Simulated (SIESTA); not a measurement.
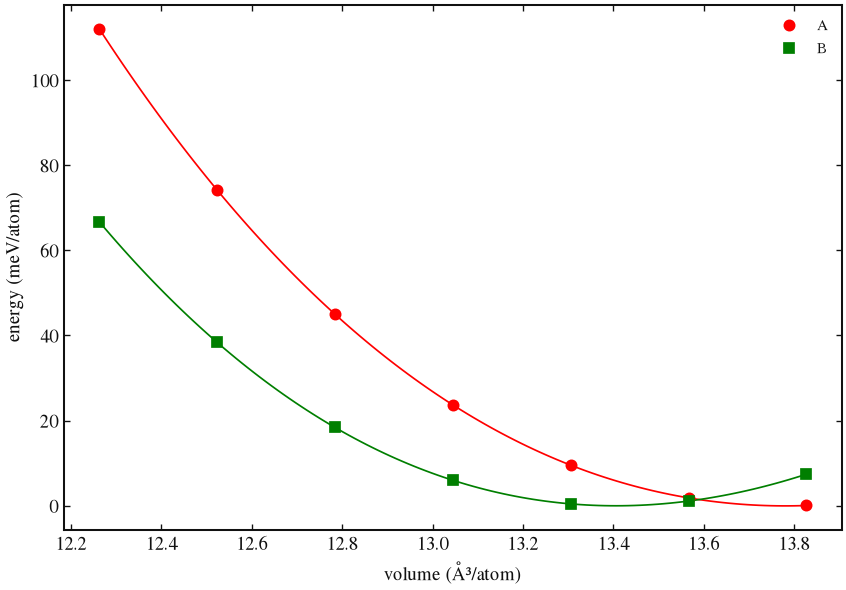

The figure compares two calculations of the energy against volume, each curve from its own zero. The first is for CaWO₄, space group I4_1/a (No. 88).

The cell holds 12 atoms.

Computed with SIESTA 5.4.2: DFT in numerical atomic orbitals with pseudopotentials, no spin polarisation; energies at scaled volumes of the given cell, shape and fractions fixed, counted from the fit's minimum, third-order Birch-Murnaghan fit. Level: PBEsol.

k mesh 5×5×5; occupations Fermi–Dirac; smearing width 0.05 eV; potentials PseudoDojo 0.4 standard, converted to PSML, two zetas on semicore shells; program settings basis DZP, mesh cutoff 800 Ry.

In the second, the level changes from PBEsol to LDA.

Question: Which of A and B is the second calculation, and what did the change do?

Answer: B. The equilibrium volume falls from 13.78 to 13.41 Å³/atom (−2.7 %) and the bulk modulus rises from 176 to 189 GPa (+7.4 %).

For PBEsol, limits of the calculation: the fit and the printed pressures don't fully agree, or the minimum lies near the end of the range; mulliken charges of long orbitals; short basis over semicore shells; shape and atomic fractions are frozen while scaling, which makes layered, chain and framework solids too stiff.

For LDA, limits of the calculation: mulliken charges of long orbitals; short basis over semicore shells; shape and atomic fractions are frozen while scaling, which makes layered, chain and framework solids too stiff.

V0 and the bulk modulus come from third-order Birch–Murnaghan fits.

Wall times with 12 atoms in the input: LDA single point (7 runs), 3 to 3.7 min each; PBEsol single point (7 runs), 3.2 to 3.8 min each; LDA equation of state, 24 min; PBEsol equation of state, 25 min. They ran on one thread of Arm Neoverse V1. Each time covers all that its run computed. The hosts were shared with other jobs.
